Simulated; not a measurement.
Geometry relaxation, with input and output: PtS$_{2}$Cl (part 1 of 3)

System: PtS$_{2}$Cl (slab, 4 atoms in the cell).
Method: DFT PBE+D3(BJ), scalar-relativistic, plane waves, PAW, PAW set soft_1, spin-polarised.

The structure derives from an entry of the Crystallography Open Database. The input holds or restrains some coordinates. Forces given for the steps count only the free coordinates. Figures and captions count atoms from 1; the log counts them from 0 in places.

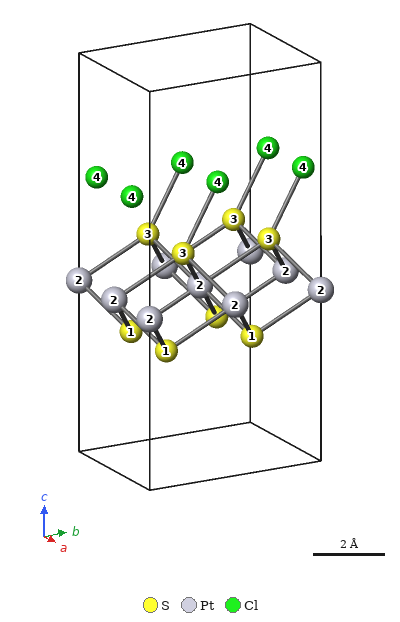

**Figure 1.** The structure as given in the input (ball-and-stick view of the 2 × 2 repeat of the cell, with the vacuum cut short, seen slightly off an axis; atoms are numbered from 1 in the order of the input). An atom can appear more than once, as a periodic image. Near neighbours in the periodic cell (some may lie outside the picture): S has 3 Pt at 2.39 Å; Pt has 6 S at 2.39 Å; S has 1 Cl at 2.26 Å and 3 Pt at 2.39 Å; Cl has 1 S at 2.26 Å.

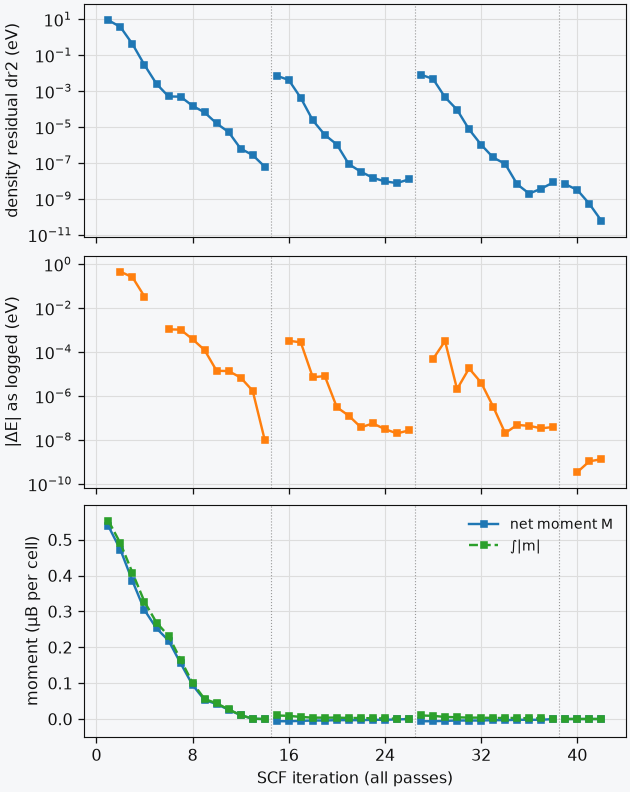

**Figure 2.** Convergence of the self-consistent field: density residual dr2, size of the energy change and magnetic moment against the SCF iteration. The dotted lines part the SCF passes of the relaxation: geometry steps, rejected trials and re-solves on a re-selected basis. The passes take 14, 12, 12 and 4 iterations. The net moment goes from 0.5 to 0.0 μB per cell, and ∫|m| falls to zero.

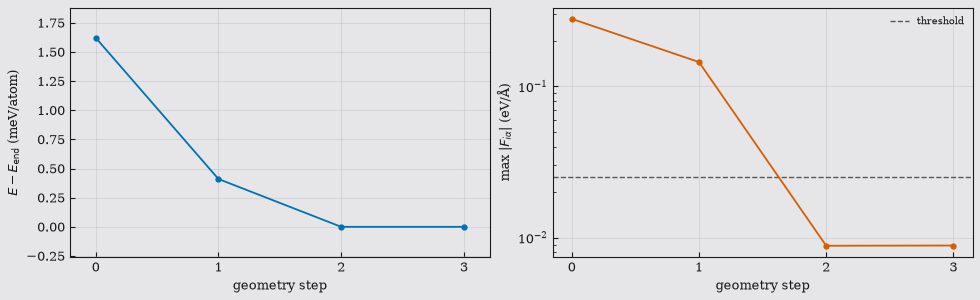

**Figure 3.** Progress of the restrained relaxation, step by step (the first geometry is step 0 here and step 1 in the log).

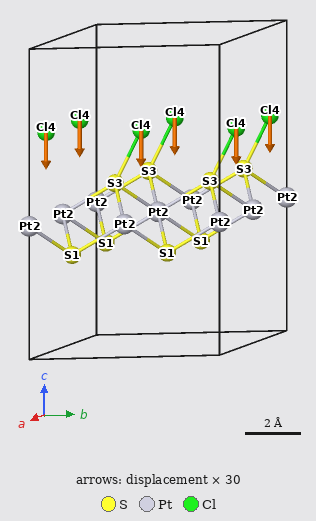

**Figure 4.** The starting structure with the displacements as orange arrows, magnified 30 times (ball-and-stick view of the 2 × 2 repeat of the cell, with the vacuum cut short, seen slightly off an axis). The atom that moves furthest is Cl4 (0.047 Å). S and Pt stay in place. The cell doesn't change. Among the contacts that change: S3–Cl4 2.261 → 2.219 Å. Over 3 geometry steps the energy falls by 1.6 meV per atom. The largest force component goes from 0.28 to 0.0089 eV/Å. (Atoms are counted from 1 in the order of the input.)

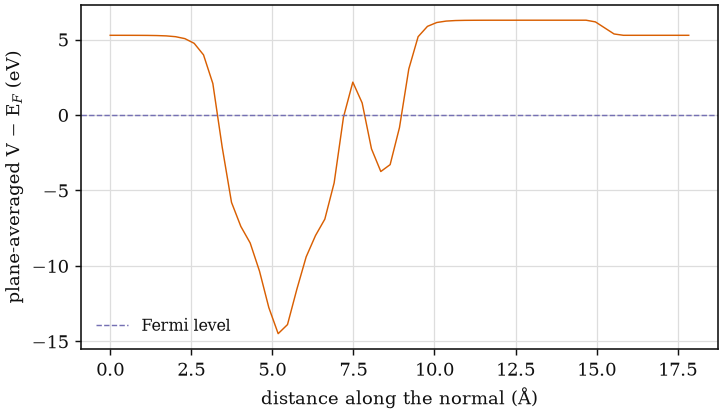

**Figure 5.** Plane average of the electrostatic potential energy of an electron across the cell, from the Fermi level. The vacuum level lies 6.28 eV above the Fermi level on the upper side and 5.28 eV on the lower.

These pictures come from the run below.

## Input file
```yaml
crystal:
  lattice:
    - [3.5415278079, 0.0, 0.0]
    - [-1.7707639039, 3.0670530498, 0.0]
    - [0.0, 0.0, 17.9835307746]
  atoms:
    - { symbol: S, position: [0.6666666667, 0.3333333333, 0.2224257322] }
    - { symbol: Pt, position: [0.0, 0.0, 0.2914758761] }
    - { symbol: S, position: [0.3333333333, 0.6666666667, 0.3605260199] }
    - { symbol: Cl, position: [0.5, 1.0, 0.4726343772], spin: 1.0 }
basis:
  ecutwfc: 420
kpoints:
  mp_grid: { grid: [9, 9, 1] }
hamiltonian:
  xc: pbe
  pseudopotentials: { kind: paw, paw: { folder: soft_1 } }
  dispersion: d3bj
scf:
  occupations: { method: gaussian, width: 0.05 }
output:
  forces: true
  eigenvalues: true
  populations: true
magnetization:
  spin_polarized: true
relax:
  adjacent_minimum: "off"
  f_tol: 0.025
  max_steps: 16
  constraints: [{ sites: [0, 1, 2] }, { sites: [3], fix: xy }]
efield:
  axis: 3
  dipole_correction: true
  ramp_width: 0.04
```

Run as:
```bash
dft run input.yaml --threads 1 --pin off --max-ram 3072MiB --backend cpu --events-out ev --progress --plain --runs-dir out
```

## Output
```
Engine: dft, aarch64-unknown-linux-gnu
Pseudopotentials: kind: paw
Pseudopotential: S, paw, valence charge 6, recommended cutoff 420 eV (normal), [file]
Pseudopotential: Pt, paw, valence charge 18, recommended cutoff 420 eV (normal), [file]
Pseudopotential: Cl, paw, valence charge 7, recommended cutoff 420 eV (normal), [file]
Functional definition: PBE
  parameter kappa = 0.804
  parameter beta = 0.06672455060314922
  exchange = pbe_x(kappa = kappa, mu = beta*pi^2/3)
  correlation = pbe_c(beta = beta)
Crystal: 4 atoms, lattice volume = 195.338 Å³
Basis set: ecut = 420 eV, 3775 PW (Γ), exchange–correlation on 48×48×250 points (8 copies of the dense FFT grid, shifted against one another)
Bands: 23, of which v1, the nominal top of the filled ones, is band 19 counted from 1 (18 counted from 0)
Symmetry: 2 space group operations
k-points: 25 of 81 (time reversal used)
Non-local potential: S, projectors of the file, l = 0: 2, l = 1: 2, l = 2: 1
Non-local potential: Pt, projectors of the file, l = 0: 3, l = 1: 2, l = 2: 2, l = 3: 1
Non-local potential: Cl, projectors of the file, l = 0: 2, l = 1: 2, l = 2: 1
PAW form: soft (Blöchl's): semilocal exchange-correlation on the pseudo side does not see the compensation charge
PAW one-centre angular grid: S, 110 points (default); XC on 64 Gauss nodes
PAW one-centre angular grid: Pt, 590 points (default); XC on 64 Gauss nodes
PAW one-centre angular grid: Cl, 110 points (default); XC on 64 Gauss nodes
Initial density: superposition of atomic densities (neutral atoms: chi_scale 0, normalization atom)
Starting moments: Σ|m| = 1 μB on 1 of 4 sites
Initial wavefunctions: pseudopotential atomic-orbital guess
Functional: x = pbe(κ = 0.804, μ = 0.2195149727645171), c = pbe(β = 0.06672455060314922)
SCF iter   1: F=—  HF=-15410.765793 eV  |F-HF|=—  |Δ(HF+E_count)|=         —  Δρ=3.05e-2 (↑2.55e-2 ↓3.05e-2)  dr2=8.66e0  dr2_m=1.27e-1  M=0.538 μB ∫|m|=0.553 μB  β_m=0.65  ethr=3.10e-3  p=-0.000 e·Å  D=-1.64e-6 V/Å  ΔV_dip=0.00 eV  dr2_dipole=2.23e-1  V_vac-E_F(+/−)=4.95/4.95 eV  ⟨swp⟩=11.5  Hψ=8097  notcnv=0
Mixer restart at iter 1: flushing history
efield: sawtooth ramp at fractional position 0.8275 (placed from the atoms, in the widest stretch of the axis that holds none; the zero of the levels goes with the place), width 0.0400; the density the first Hamiltonian is built on has a dipole p = -0.000 e·Å; the dipole correction subtracts the counter field D = -1.64e-6 V/Å, which shifts the + side's vacuum level by +0.00 eV against the − side's; the planar-averaged density in the ramp window peaks in size at 5.1e-6 e/Å³
preconditioner: auto → LDOS  [metal: Δε(μ)=0.030 eV  Ē_g=9.368 eV  σ=0.050 eV  W_gap=0.32  n_scr=16 (ndim 8)  ℏωp=14.3 eV  f_vac=0.572  D(μ)=2.55/eV (n_scr^D=8)]
spin=Collinear: LDOS preconditioning applied to the charge; magnetization (m = ρ↑ − ρ↓) channel mixes plain (no charge-response kernel on spin).
SCF iter   2: F=—  HF=-15410.324802 eV  |F-HF|=—  |Δ(HF+E_count)|=   4.41e-1  Δρ=1.80e-2 (↑1.60e-2 ↓1.80e-2)  dr2=3.63e0  dr2_m=2.36e-2  M=0.472 μB ∫|m|=0.490 μB  β_m=0.49  ethr=3.10e-3  p=0.001 e·Å  D=9.58e-4 V/Å  ΔV_dip=-0.02 eV  dr2_dipole=1.59e-1  V_vac-E_F(+/−)=5.13/5.15 eV  ⟨swp⟩=3.3  Hψ=2421  notcnv=0  defer=9
density mixer auto → msr1: a metal under ldos (density of states about μ 0.61 of a free-electron gas's, 16 screened modes)
SCF iter   3: F=—  HF=-15410.077496 eV  |F-HF|=—  |Δ(HF+E_count)|=   2.47e-1  Δρ=5.42e-3 (↑5.42e-3 ↓4.69e-3)  dr2=4.08e-1  dr2_m=5.81e-3  M=0.385 μB ∫|m|=0.408 μB  β_m=0.59  ethr=3.10e-3  p=-0.021 e·Å  D=-1.97e-2 V/Å  ΔV_dip=0.36 eV  dr2_dipole=6.85e-2  V_vac-E_F(+/−)=5.68/5.33 eV  ⟨swp⟩=3.3  Hψ=2328  notcnv=0  defer=10
SCF iter   4: F=—  HF=-15410.044840 eV  |F-HF|=—  |Δ(HF+E_count)|=   3.27e-2  Δρ=2.08e-3 (↑1.94e-3 ↓2.08e-3)  dr2=2.79e-2  dr2_m=3.55e-3  M=0.304 μB ∫|m|=0.327 μB  β_m=0.67  ethr=1.10e-3  p=-0.054 e·Å  D=-4.98e-2 V/Å  ΔV_dip=0.90 eV  dr2_dipole=5.41e-3  V_vac-E_F(+/−)=6.21/5.31 eV  ⟨swp⟩=2.3  Hψ=1741  notcnv=0  defer=13
SCF iter   5: F=—  HF=-15410.050043 eV  |F-HF|=—  |Δ(HF+E_count)|=         —  Δρ=8.31e-4 (↑7.01e-4 ↓8.31e-4)  dr2=2.48e-3  dr2_m=7.00e-4  M=0.253 μB ∫|m|=0.269 μB  β_m=0.67  ethr=7.55e-5  p=-0.064 e·Å  D=-5.97e-2 V/Å  ΔV_dip=1.07 eV  dr2_dipole=7.45e-4  V_vac-E_F(+/−)=6.40/5.33 eV  ⟨swp⟩=2.4  Hψ=2060  notcnv=0  defer=13
SCF iter   6: F=—  HF=-15410.051097 eV  |F-HF|=—  |Δ(HF+E_count)|=   1.05e-3  Δρ=5.58e-4 (↑4.87e-4 ↓5.58e-4)  dr2=4.93e-4  dr2_m=4.38e-4  M=0.219 μB ∫|m|=0.232 μB  β_m=0.83  ethr=6.71e-6  p=-0.066 e·Å  D=-6.15e-2 V/Å  ΔV_dip=1.11 eV  dr2_dipole=1.23e-4  V_vac-E_F(+/−)=6.42/5.32 eV  ⟨swp⟩=2.3  Hψ=2012  notcnv=0  defer=13
SCF iter   7: F=—  HF=-15410.052113 eV  |F-HF|=—  |Δ(HF+E_count)|=   1.02e-3  Δρ=3.97e-4 (↑3.97e-4 ↓3.96e-4)  dr2=4.80e-4  dr2_m=2.49e-4  M=0.156 μB ∫|m|=0.166 μB  β_m=0.84  ethr=1.33e-6  p=-0.068 e·Å  D=-6.33e-2 V/Å  ΔV_dip=1.14 eV  dr2_dipole=1.09e-4  V_vac-E_F(+/−)=6.46/5.32 eV  ⟨swp⟩=3.2  Hψ=2778  notcnv=0  defer=13
SCF iter   8: F=—  HF=-15410.052487 eV  |F-HF|=—  |Δ(HF+E_count)|=   3.74e-4  Δρ=2.33e-4 (↑2.33e-4 ↓2.22e-4)  dr2=1.48e-4  dr2_m=7.52e-5  M=0.095 μB ∫|m|=0.101 μB  β_m=0.92  ethr=1.30e-6  p=-0.071 e·Å  D=-6.56e-2 V/Å  ΔV_dip=1.18 eV  dr2_dipole=2.65e-5  V_vac-E_F(+/−)=6.49/5.31 eV  ⟨swp⟩=3.1  Hψ=2758  notcnv=0  defer=13
SCF iter   9: F=—  HF=-15410.052607 eV  |F-HF|=—  |Δ(HF+E_count)|=   1.20e-4  Δρ=9.15e-5 (↑9.15e-5 ↓9.00e-5)  dr2=6.37e-5  dr2_m=1.05e-5  M=0.053 μB ∫|m|=0.056 μB  β_m=0.96  ethr=4.00e-7  p=-0.071 e·Å  D=-6.59e-2 V/Å  ΔV_dip=1.19 eV  dr2_dipole=2.21e-5  V_vac-E_F(+/−)=6.49/5.30 eV  ⟨swp⟩=3.2  Hψ=2824  notcnv=0  defer=13
SCF iter  10: F=—  HF=-15410.052621 eV  |F-HF|=—  |Δ(HF+E_count)|=   1.37e-5  Δρ=6.84e-5 (↑6.84e-5 ↓6.36e-5)  dr2=1.55e-5  dr2_m=4.94e-6  M=0.042 μB ∫|m|=0.044 μB  β_m=0.91  ethr=1.72e-7  p=-0.070 e·Å  D=-6.53e-2 V/Å  ΔV_dip=1.17 eV  dr2_dipole=3.27e-7  V_vac-E_F(+/−)=6.48/5.31 eV  ⟨swp⟩=2.0  Hψ=1876  notcnv=0  defer=13
SCF iter  11: F=—  HF=-15410.052634 eV  |F-HF|=—  |Δ(HF+E_count)|=   1.33e-5  Δρ=3.89e-5 (↑3.89e-5 ↓3.27e-5)  dr2=5.12e-6  dr2_m=1.66e-6  M=0.026 μB ∫|m|=0.027 μB  β_m=0.82  ethr=4.20e-8  p=-0.070 e·Å  D=-6.53e-2 V/Å  ΔV_dip=1.17 eV  dr2_dipole=7.84e-7  V_vac-E_F(+/−)=6.48/5.31 eV  ⟨swp⟩=3.3  Hψ=2703  notcnv=0  defer=13
SCF iter  12: F=—  HF=-15410.052641 eV  |F-HF|=—  |Δ(HF+E_count)|=   6.72e-6  Δρ=1.67e-5 (↑1.67e-5 ↓1.31e-5)  dr2=6.08e-7  dr2_m=3.25e-7  M=0.011 μB ∫|m|=0.011 μB  β_m=0.90  ethr=1.38e-8  p=-0.070 e·Å  D=-6.52e-2 V/Å  ΔV_dip=1.17 eV  dr2_dipole=1.29e-7  V_vac-E_F(+/−)=6.48/5.31 eV  ⟨swp⟩=3.1  Hψ=2653  notcnv=0  defer=13
SCF iter  13: F=—  HF=-15410.052643 eV  |F-HF|=—  |Δ(HF+E_count)|=   1.69e-6  Δρ=4.76e-6 (↑4.76e-6 ↓3.40e-6)  dr2=2.70e-7  dr2_m=1.77e-8  M=0.001 μB ∫|m|=0.001 μB  β_m=0.92  ethr=1.64e-9  p=-0.070 e·Å  D=-6.52e-2 V/Å  ΔV_dip=1.17 eV  dr2_dipole=8.28e-8  V_vac-E_F(+/−)=6.48/5.31 eV  ⟨swp⟩=3.1  Hψ=2816  notcnv=0  defer=13
SCF iter  14: F=-15410.052643 eV  HF=-15410.052643 eV  |F-HF|=4.34e-8  |Δ(HF+E_count)|=   9.88e-9  Δρ=2.35e-6 (↑2.35e-6 ↓2.01e-6)  dr2=6.08e-8  dr2_m=3.33e-9  M=0.000 μB ∫|m|=0.000 μB  ethr=7.30e-10  p=-0.070 e·Å  D=-6.52e-2 V/Å  ΔV_dip=1.17 eV  dr2_dipole=1.18e-8  V_vac-E_F(+/−)=6.48/5.31 eV  ⟨swp⟩=6.3  Hψ=4759  notcnv=0
WARN: the starting moments were not kept: the SCF closed with an absolute magnetisation of 1.8e-4 μB, where they sum to 1 μB in size (1 site). That is at most 0.1 of that sum. Measured as dr2_m measures the in/out step, that magnetisation stands 5.9e-9 eV from none, at or under the dr2_threshold of 1.6e-5 eV: it is no larger than a step whose dr2_m would equal this threshold. The system may hold no moment; this SCF shows only that its start led to no more than that. To try another start: raise the starting moments (crystal.atoms[].spin, magnetization.per_species, magnetization.initial_magnetization, or on a non-collinear deck that types none of these the spinor_matrix: blocks that start its atoms; where the total moment is fixed, keep their sum and leave initial_magnetization as it is; typed ones take the place of any that the run laid by itself, positive ones on a crystal's lanthanoids without a Hubbard term where scf.initial_density.shell_occupations: [] is typed) or, if the notice of its spin-set hold's release reads "site moments contracting" or "site moments show no strong build", lengthen the hold (scf.mixing.spin_hold: { on: { confirm: 4 } }). Each may lead to a state that holds a moment. A second SCF, from the converged charge density, with the starting moments and any scf.initial_density.shell_occupations laid on it anew, would have followed, and was not run: the deck does not ask for one (magnetization.retry_lost_moments is false, the default). To let it run, set magnetization.retry_lost_moments: true and run the deck again, where that key's refused combinations let it; where memory then withholds it, that run's warning says so.
SCF 1 converged in 14 iterations: F = -15410.052643 eV  dr2 = 6.08e-8
  greatest PAW one-centre occupation: 1.000 electrons in one spin orbital (limit 2), on the Pt atom at site 1 (counted from 0), in its partial waves of l = 0
relax step   1: F+E_penalty+E_count = -15410.05264259 eV  Δ(F+E_penalty+E_count) = +0.000e0 eV  max|allowed force component| = 2.796e-1 eV/Å  Δτ_max = 0.0000 Å  (14 SCF iters, dr2 threshold 1.56e-5 eV, accepted)
Initial density: handed on by an earlier stage of this run
Starting moments: Σ|m| = 1 μB on 1 of 4 sites; this step starts from the density that it was given
Initial wavefunctions: those handed on with the density
iter 1 solved again at ethr=1.90e-5 eV; its pass at ethr=3.10e-3 eV (dr2=7.03e-3 eV) is discarded
```

A run of the PBE+D3(BJ) relaxation behind this (4 atoms in its input) needed 4.4 min of wall time on one thread of Arm Neoverse N1, with a peak memory of 0.51 GiB. The host was shared, so the time is rough. The program was a development build.
